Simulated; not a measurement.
# MgO (Periclase, Fm-3m) under uniaxial strain along [110], part 2 of 3

Aim: how do the optical modes of MgO (Periclase, Fm-3m) shift and split under this strain?

DFT LDA, scalar-relativistic, plane waves, PAW; PAW set soft_1.

So far. Step 3 (Tight relaxation): The forces vanish by symmetry and the pressure is -0.010 GPa, within the tolerances set. The cell now holds 9.00 Å³/atom.

The database entry behind the starting cell differs from later determinations by our own check (about 0.1 % long), so it need not match the best structure at ambient conditions.

## Step 4: Zone-centre response at rest

The modes at rest are the reference of the series, and the response to a field gives the dielectric tensor and the Born charges.

input.yaml reads:

```yaml
crystal:
  lattice:
    - [0.0, 2.0803230023, 2.0803230023]
    - [2.0803230023, 0.0, 2.0803230023]
    - [2.0803230023, 2.0803230023, 0.0]
  atoms:
    - { symbol: O, position: [0.5, 0.5, 0.5] }
    - { symbol: Mg, position: [0.0, 0.0, 0.0] }
kpoints:
  mp_grid: { grid: [12, 12, 12] }
hamiltonian:
  xc: lda
  pseudopotentials: { kind: paw, paw: { folder: soft_1 }, xc_functional: pbe }
scf:
  occupations: { method: fixed }
output:
  eigenvalues: true
phonons:
  method: dfpt
  dielectric: true
  rigid_motions: translations
```

Started as:

```
$ dft run input.yaml --threads 4 --pin off --max-ram 10240MiB --backend cpu --events-out ev --progress --plain --runs-dir out
```

Numbers of over 12 decimals in the logs are rounded to 6 here.

The program printed:

```text
[...]
Crystal: 2 atoms, lattice volume = 18.006 Å³
Basis set: ecut = 420 eV, 339 PW (Γ), exchange–correlation on 40×40×40 points (8 copies of the dense FFT grid, shifted against one another)
Bands: 12, of which v1, the nominal top of the filled ones, is band 8 counted from 1 (7 counted from 0)
Symmetry: 48 space group operations
k-points: 163 of 1728 (irreducible under 8 space group operations, time reversal used)
[...]
SCF iter   1: F=—  HF=-2460.106143 eV  |F-HF|=—  |Δ(HF+E_count)|=         —  Δρ=6.81e-2  dr2=4.35e-1  ethr=3.10e-3  ⟨swp⟩=4.5  Hψ=10487  notcnv=0  defer=200
[...]
SCF iter   8: F=-2460.062320 eV  HF=-2460.062320 eV  |F-HF|=2.27e-11  |Δ(HF+E_count)|=  3.53e-10  Δρ=4.63e-7  dr2=2.13e-11  ethr=1.00e-12  ⟨swp⟩=7.1  Hψ=10568  notcnv=0
SCF 1 converged in 8 iterations: F = -2460.062320 eV  dr2 = 2.13e-11
[...]
NSCF: frozen V_eff on 1 k-points
DFPT response loops at Γ: preconditioner auto → none (the input reference at scf.mixing.eps_inf says where Resta's filter doesn't serve); β = 0.50; Broyden in place of MSR1
SCF converged after 8 iterations
Free energy (F): -2460.062320 eV
[...]
Internal energy: -2460.062320 eV  (E = F + TS)
E sigma→0 (E₀):  -2460.062320 eV
Fermi energy:    8.145259 eV
[...]
--- Band table (eV; the first three rows and the last of 163) ---
  k-point 0: bands = [... 4 lower, -9.0479, 8.1453, 8.1453, 8.1453, 13.1742, 23.8869, 23.8869, 23.8869]
  k-point 1: bands = [... 4 lower, -8.9631, 7.6668, 8.0943, 8.0943, 13.6220, 22.9365, 24.0645, 24.0645]
  k-point 2: bands = [... 4 lower, -8.7228, 6.5945, 7.9581, 7.9581, 14.5718, 21.5822, 24.4898, 24.4898]
  k-point 162: bands = [... 4 lower, -7.2430, 5.0450, 5.0450, 6.2762, 19.8489, 19.8489, 20.4674, 23.8945]
--- Phonons (Γ-DFPT): 2 representative perturbations + reference, on 163 of 1728 k-points (Σ response iterations 6) ---
  k mesh reduced under 8 symmetry operations, with k and −k counted as one. Each operation leaves every solved perturbation unchanged. A smaller set is not considered because the run solves the response to a homogeneous field
  ASR residual: 2.349e-4 → 0.000e0 eV/Å²; symmetrization residual: 5.976e-7 eV/Å²
  ASR residual per site (eV/Å²): 2.35e-4 2.10e-4
  Γ frequencies (cm⁻¹): 0.00 0.00 0.00 407.06 407.06 407.06
  ε∞ (high-frequency dielectric tensor):
        3.183035     0.000000     0.000000
        0.000000     3.183035    -0.000000
        0.000000     0.000000     3.183035
  ε⁰ (static dielectric tensor: ions relaxed, cell fixed):
        9.804076    -0.000000     0.000000
       -0.000000     9.804076    -0.000000
        0.000000    -0.000000     9.804076
  ε⁰ − ε∞ (ionic part):
        6.621041    -0.000000     0.000000
       -0.000000     6.621041    -0.000000
        0.000000    -0.000000     6.621041
  softest optical mode at Γ: 407.06 cm⁻¹; the repairs (sum rule, projections) moved no ω² at Γ by more than (2.01 cm⁻¹)²
  Born effective charges Z* (e; rows j = field, columns β = displacement):
    site 0:
        -1.96809    0.00000   -0.00000
         0.00000   -1.96809   -0.00000
         0.00000    0.00000   -1.96809
    site 1:
         1.96809   -0.00000    0.00000
         0.00000    1.96809    0.00000
         0.00000   -0.00000    1.96809
  Z* charge neutrality: 1.164e-5 e pre-enforcement
  k-mesh period / interband length: 35.3 Å / 1.40 Å = 25.24 at k = (0.0000, 0.0000, 0.0000), direct gap 5.029 eV — 14 or more, which is no proof of convergence
  optical modes at Γ without the LO–TO term, one row a degenerate level:
      ω (cm⁻¹)  modes    IR ((D/Å)²/amu)
        407.06      3            27.7864
  optical modes at Γ + LO–TO along q̂ = [1.0000, 0.0000, 0.0000]:
      ω (cm⁻¹)  modes    IR ((D/Å)²/amu)
        407.06      2            18.5243
        714.40      1             9.2621
  optical modes at Γ + LO–TO along q̂ = [0.0000, 1.0000, 0.0000]:
      ω (cm⁻¹)  modes    IR ((D/Å)²/amu)
        407.06      2            18.5243
        714.40      1             9.2621
  optical modes at Γ + LO–TO along q̂ = [0.0000, 0.0000, 1.0000]:
      ω (cm⁻¹)  modes    IR ((D/Å)²/amu)
        407.06      2            18.5243
        714.40      1             9.2621
```

The job ended after 3.5 s (4 threads of Arm Neoverse V2, shared host; peak memory 0.37 GiB).

This step gave:

```yaml
sum_rule_residual_before_enforcement: 2.35e-4 eV/Å²
miss_of_the_charge_sum_rule: 1.16e-5 e
point_group: m-3m
highest_optical_mode_at_the_zone_centre_no_lo_to_term: 407.1 cm⁻¹
lowest_optical_zone_centre_mode: 407.1 cm⁻¹
mean_high_frequency_dielectric_constant: 3.183
largest_born_charge_third_of_the_trace: -1.968 e
mean_static_dielectric_constant: 9.804
top_of_the_zone_centre_spectrum_with_the_field: 714.4 cm⁻¹
```

Without the LO-TO term. Patterns of degenerate modes are one choice out of their space. The modes at Γ (shares of kinetic energy by element, %):

| mode | frequency (cm⁻¹) | symmetry | O % | Mg % |
| --- | --- | --- | --- | --- |
| 1 | 0.0 | acoustic | 40 | 60 |
| 2 | 0.0 | acoustic | 40 | 60 |
| 3 | 0.0 | acoustic | 40 | 60 |
| 4 | 407.1 | T1u | 60 | 40 |
| 5 | 407.1 | T1u | 60 | 40 |
| 6 | 407.1 | T1u | 60 | 40 |

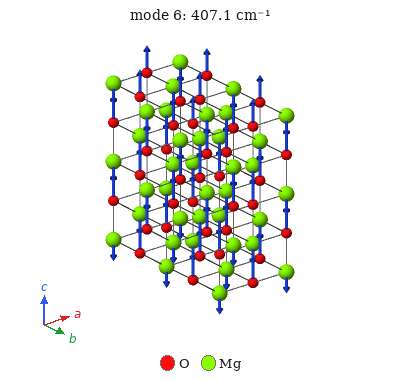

Displacement patterns of mode 6 at Γ; arrows are exaggerated. 1×2×2 conventional cells are drawn. Some periodic images of atoms are drawn too.

Optical modes at the zone centre, without and with the macroscopic field of the longitudinal modes; each column is sorted by frequency, so a row need not hold one and the same mode. Modes with and without the field, by row:

| rank among optical modes | no field (cm⁻¹) | q along (1, 0, 0) (cm⁻¹) |
| --- | --- | --- |
| 1 | 407.1 | 407.1 |
| 2 | 407.1 | 407.1 |
| 3 | 407.1 | 714.4 |

Born charge (rows field, columns displacement) (e), principal values of the symmetric part by kind of site:

| atom | atoms with these values | low | middle | high | mean |
| --- | --- | --- | --- | --- | --- |
| O1 | 1 | -1.97 | -1.97 | -1.97 | -1.97 |
| Mg2 | 1 | 1.97 | 1.97 | 1.97 | 1.97 |

In full for O1:

```
-1.97  0.00  0.00
 0.00 -1.97  0.00
 0.00  0.00 -1.97
```

High-frequency dielectric tensor:

```
3.18 0.00 0.00
0.00 3.18 0.00
0.00 0.00 3.18
```

Static dielectric tensor (ions relaxed, fixed cell):

```
9.80 0.00 0.00
0.00 9.80 0.00
0.00 0.00 9.80
```

Transverse modes. Lines of the infrared spectrum (strongest = 100):

| position (cm⁻¹) | label | relative intensity |
| --- | --- | --- |
| 407 | T1u | 100 |

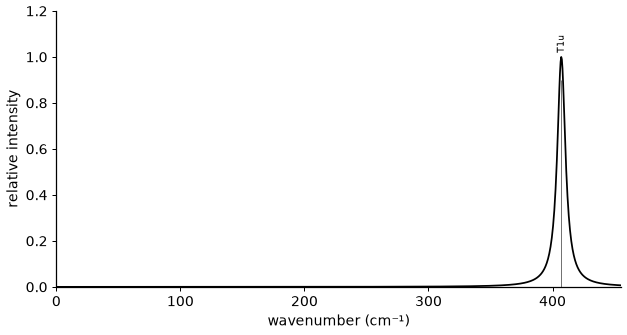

The infrared spectrum, broadened with Lorentzians of width 8 cm⁻¹; bars mark the lines.

Before it was imposed, the acoustic sum rule was missed by 2.3e-4 eV/Å² and the charge sum rule by 1.2e-5 e. Small misses are needed for a sound result but don't prove that mesh and cutoff are converged. The lowest optical mode is real, 407 cm⁻¹.

## Step 5: A member of the series: uniaxial strain of +4 % along [110]

The cell takes a uniaxial strain of +4 % along [110]. The strained length and the angles are held, while the rest of the cell and the atoms relax.

input.yaml, the sections that differ from step 4:

```yaml
crystal:
  lattice:
    - [0.0435972049, 2.1199387175, 2.0630500284]
    - [2.1199387175, 0.0435972049, 2.0630500284]
    - [2.1635359223, 2.1635359223, -1.0e-10]
  atoms:
    - { symbol: O, position: [0.5, 0.5, 0.5] }
    - { symbol: Mg, position: [0.0, 0.0, 0.0] }
  conventional_axes: [[0, 0, 1], [1, -1, 0], [1, 1, -1]]
output:
  forces: true
  stress: true
  eigenvalues: true
relax:
  adjacent_minimum: "off"
  f_tol: 0.001
  max_steps: 60
  cell: { stress_tol: 0.01, fix: [a, angles] }
# kpoints, hamiltonian, scf: as in step 4
# phonons: removed
```

The program printed:

```text
[...]
Crystal: 2 atoms, lattice volume = 18.535 Å³
Basis set: ecut = 420 eV, 343 PW (Γ)
Bands: 12, of which v1, the nominal top of the filled ones, is band 8 counted from 1 (7 counted from 0)
Symmetry: 8 space group operations
[...]
k-points: 280 of 1728
[...]
k-point 279: bands = [... 4 lower, -7.5329, 3.7409, 6.1119, 6.6139, 16.3820, 17.8206, 21.0835, 25.9832]
--- Relaxed structure (5 steps of the walk, 5 accepted, 2 SCFs on fresh bases) ---
[...]
cell:  # Å, volume = 18.4766 Å³
    - [0.043946, 2.119590, 2.057198]
    - [2.119590, 0.043946, 2.057198]
    - [2.1635359223, 2.1635359223, -1.0243543561920049e-10]
  atoms:
    - { symbol: O, position: [0.500000, 0.500000, 0.500000] }
    - { symbol: Mg, position: [0, 0, 0] }
[key lines of the parts left out:]
SCF converged after 5 iterations
Free energy (F): -2460.035148 eV
Fermi energy:    7.997305 eV
P = ⅓ Tr σ = -3.9008 GPa (-39.008 kbar)
```

Elapsed: 5.9 s, on 4 threads; peak memory 0.34 GiB.

Step by step:

| step | energy less that of the first step (eV) | largest force component (eV/Å) | pressure (GPa) | volume (Å³) |
| --- | --- | --- | --- | --- |
| 1 | 0.0000 | 0.0000 | -4.44 | 18.54 |
| 2 | -0.0002 | 0.0000 | -4.22 | 18.51 |
| 3 | -0.0004 | 0.0000 | -3.89 | 18.48 |
| 4 | -0.0004 | 0.0000 | -3.90 | 18.48 |
| 5* | -0.0002 | 0.0000 | -3.92 | 18.48 |
| 6 | -0.0002 | 0.0000 | -3.90 | 18.48 |
| 7* | -0.0002 | 0.0000 | -3.90 | 18.48 |

Relaxation steps marked * repeat the geometry before them on a plane-wave basis chosen anew for their cell, so energy and pressure can jump there.

The run keeps the 8 symmetry operations that it works with, so distortions that break them were not tested.

| conventional cell, symmetrised | before | after | change |
| --- | --- | --- | --- |
| a (Å) | 2.936 | 2.935 | -0.0 % |
| b (Å) | 3.060 | 3.060 | -0.0 % |
| c (Å) | 4.126 | 4.114 | -0.3 % |
| volume (Å³/atom) | 9.27 | 9.24 | -0.3 % |

Final coordinates:

```cif
data_structure
_symmetry_space_group_name_H-M 'P 1'
_symmetry_Int_Tables_number 1
_cell_length_a 2.9541
_cell_length_b 2.9541
_cell_length_c 3.0597
_cell_angle_alpha 58.810
_cell_angle_beta 58.810
_cell_angle_gamma 59.582
_cell_volume 18.48
loop_
_atom_site_label
_atom_site_type_symbol
_atom_site_fract_x
_atom_site_fract_y
_atom_site_fract_z
_atom_site_occupancy
O1 O 0.50000 0.50000 0.50000 1
Mg2 Mg 0.00000 0.00000 0.00000 1
```

Numbers from this step:

```yaml
pressure: -3.901 GPa
gap_on_the_k_mesh: 4.568 eV
volume_per_atom: 9.238 Å³
```

The forces vanish by symmetry.

The cell shrank by 0.3 % in volume.

## Step 6: Modes of this member: uniaxial strain of +4 % along [110]

The zone-centre modes follow for uniaxial strain of +4 % along [110].

input.yaml, the sections that differ from step 5:

```yaml
crystal:
  lattice:
    - [0.0439456504, 2.119590272, 2.0571980561]
    - [2.119590272, 0.0439456504, 2.0571980561]
    - [2.1635359223, 2.1635359223, -1.0e-10]
  atoms:
    - { symbol: O, position: [0.5, 0.5, 0.5] }
    - { symbol: Mg, position: [0.0, 0.0, 0.0] }
output:
  eigenvalues: true
phonons:
  method: dfpt
# kpoints, hamiltonian, scf: as in step 5
# relax: removed
```

The program printed:

```text
zone centre: on kpoints.mp_grid the ground state, and the responses unless they are solved on pairs of k-points, stand on 476 of the mesh's 1728 k-points, reduced under 4 symmetry operations, with k and −k counted as one. Each operation leaves every solved displacement unchanged or reverses it
[...]
Crystal: 2 atoms, lattice volume = 18.477 Å³
Basis set: ecut = 420 eV, 343 PW (Γ), exchange–correlation on 48×48×48 points (8 copies of the dense FFT grid, shifted against one another)
Bands: 12, of which v1, the nominal top of the filled ones, is band 8 counted from 1 (7 counted from 0)
Symmetry: 8 space group operations
k-points: 476 of 1728 (irreducible under 4 space group operations)
[...]
SCF iter   1: F=—  HF=-2460.083879 eV  |F-HF|=—  |Δ(HF+E_count)|=         —  Δρ=6.83e-2  dr2=4.46e-1  ethr=3.10e-3  ⟨swp⟩=4.5  Hψ=30645  notcnv=0  defer=579
[...]
SCF iter   8: F=-2460.035149 eV  HF=-2460.035149 eV  |F-HF|=4.55e-12  |Δ(HF+E_count)|=  5.55e-11  Δρ=2.23e-7  dr2=4.68e-12  ethr=1.00e-12  ⟨swp⟩=7.3  Hψ=31603  notcnv=0
SCF 1 converged in 8 iterations: F = -2460.035149 eV  dr2 = 4.68e-12
[...]
SCF converged after 8 iterations
Free energy (F): -2460.035149 eV
[...]
Internal energy: -2460.035149 eV  (E = F + TS)
E sigma→0 (E₀):  -2460.035149 eV
Fermi energy:    7.997307 eV
[...]
--- Band table (eV; the first three rows and the last of 476) ---
  k-point 0: bands = [... 4 lower, -9.2349, 7.7015, 7.7689, 7.9973, 12.5652, 22.7510, 23.6697, 23.9269]
  k-point 1: bands = [... 4 lower, -9.1565, 7.2494, 7.7071, 7.9460, 13.0142, 22.1454, 23.6051, 24.0815]
  k-point 2: bands = [... 4 lower, -8.9345, 6.1977, 7.5988, 7.8096, 13.9726, 20.9516, 23.9930, 24.4158]
  k-point 475: bands = [... 4 lower, -7.5328, 3.7409, 6.1119, 6.6139, 16.3820, 17.8206, 21.0835, 25.9832]
[...]
ASR residual: 1.425e-4 → 0.000e0 eV/Å²; symmetrization residual: 9.209e-7 eV/Å²
  ASR residual per site (eV/Å²): 1.42e-4 5.16e-5
  Γ frequencies (cm⁻¹): 0.00 0.00 0.00 345.74 346.60 450.63
  non-analytic LO–TO correction: not included (Born effective charges unavailable; polar crystals: no LO–TO splitting at Γ)
```

Wall time 8.3 s (4 threads); peak memory 0.52 GiB.

This step gave:

* sum-rule residual before enforcement: 1.42e-4 eV/Å²
* point group: mmm
* highest optical mode at the zone centre (no LO-TO term): 450.6 cm⁻¹
* lowest optical zone-centre mode: 345.7 cm⁻¹

Without the LO-TO term. Patterns of degenerate modes are one choice out of their space. The modes at Γ (shares of kinetic energy by element, %):

| mode | frequency (cm⁻¹) | symmetry | O % | Mg % |
| --- | --- | --- | --- | --- |
| 1 | 0.0 | acoustic | 40 | 60 |
| 2 | 0.0 | acoustic | 40 | 60 |
| 3 | 0.0 | acoustic | 40 | 60 |
| 4 | 345.7 | B3u | 60 | 40 |
| 5 | 346.6 | B2u | 60 | 40 |
| 6 | 450.6 | B1u | 60 | 40 |

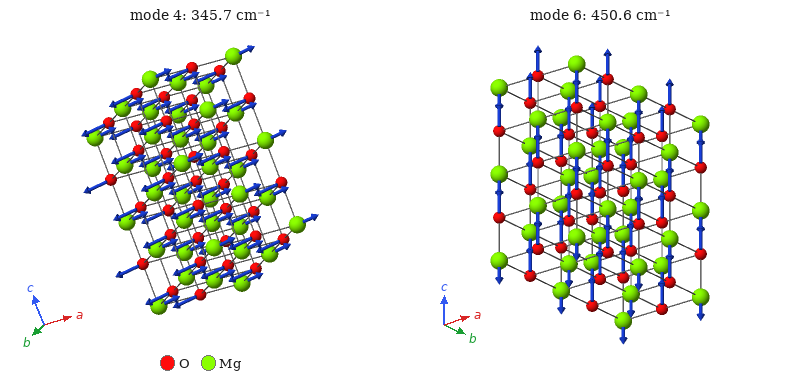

Displacement patterns of modes 4 and 6 at Γ; arrows are exaggerated. 1×2×2 conventional cells are drawn. Some periodic images of atoms are drawn too.

Without the LO-TO term the lowest optical mode is real, 346 cm⁻¹, and the highest lies at 450.6 cm⁻¹.

## Step 7: A member of the series: uniaxial strain of -4 % along [110]

The cell takes a uniaxial strain of -4 % along [110]. The strained length and the angles are held, while the rest of the cell and the atoms relax.

input.yaml, the sections that differ from step 6:

```yaml
crystal:
  lattice:
    - [-0.0450489884, 2.0421590706, 2.0964745434]
    - [2.0421590706, -0.0450489884, 2.0964745434]
    - [1.9971100823, 1.9971100823, 0.0]
  atoms:
    - { symbol: O, position: [0.5, 0.5, 0.5] }
    - { symbol: Mg, position: [0.0, 0.0, 0.0] }
  conventional_axes: [[0, 0, 1], [1, -1, 0], [1, 1, -1]]
output:
  forces: true
  stress: true
  eigenvalues: true
relax:
  adjacent_minimum: "off"
  f_tol: 0.001
  max_steps: 60
  cell: { stress_tol: 0.01, fix: [a, angles] }
# kpoints, hamiltonian, scf: as in step 6
# phonons: removed
```

The program printed:

```text
[...]
Crystal: 2 atoms, lattice volume = 17.478 Å³
Basis set: ecut = 420 eV, 335 PW (Γ)
Bands: 12, of which v1, the nominal top of the filled ones, is band 8 counted from 1 (7 counted from 0)
Symmetry: 8 space group operations
[...]
k-points: 280 of 1728
[...]
k-point 279: bands = [... 4 lower, -7.1047, 4.0369, 6.8346, 7.4282, 17.4634, 19.1706, 21.7880, 27.8168]
--- Relaxed structure (5 steps of the walk, 5 accepted, 2 SCFs on fresh bases) ---
[...]
cell:  # Å, volume = 17.5451 Å³
    - [-0.046552, 2.043662, 2.101518]
    - [2.043662, -0.046552, 2.101518]
    - [1.997110, 1.997110, 4.7630284499533755e-11]
  atoms:
    - { symbol: O, position: [0.5, 0.5, 0.500000] }
    - { symbol: Mg, position: [0, 0, 0] }
[key lines of the parts left out:]
SCF converged after 4 iterations
Free energy (F): -2460.029606 eV
Fermi energy:    8.669407 eV
P = ⅓ Tr σ = 5.0156 GPa (50.156 kbar)
```

Wall time 5.2 s (4 threads); peak memory 0.33 GiB; 19 s of CPU time.

(Continued in part 3 of 3.)

[Logs are printed without paths, hosts, clocks, repeated set-up lines and the standing remarks that a program may print on its own settings, such as how far it seeks lower states.]

[Hosts, paths, dates, database ids (printed as entryN), source tags and the programs' standing remarks are cut or masked in the printed files.]
